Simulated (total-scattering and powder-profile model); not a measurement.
# When intensities mislead: texture in MnNiP

MnNiP, hexagonal, space group P6̄2m (No. 189), with a = 5.854 Å and c = 3.464 Å (computed by DFT). The lines were simulated for X-rays of 0.7293 Å, once for crystallites that point in all directions alike and once for a sample with a preferred orientation. Lines that stand closer than their width are drawn as one, and each pattern is scaled to its own strongest.

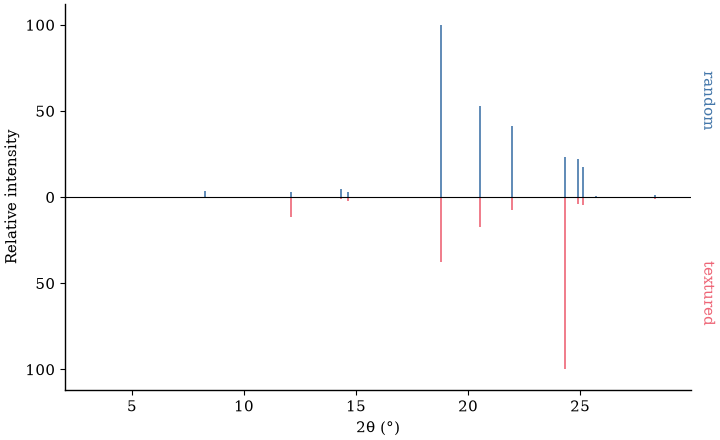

(002) at 24.3° changes most, from 23 % to 100 % of the strongest peak. The texture follows the March–Dollase function with parameter 0.5, under 1: crystallites lie mostly with (001) planes parallel to the sample's surface, as plates do, and reflections of planes near to them gain. All lines stay in place. Only the intensities mislead, for instance when they are used to find atomic positions or phase fractions. The structure is taken as given: this run doesn't tell whether it is the form that the compound takes at room conditions.
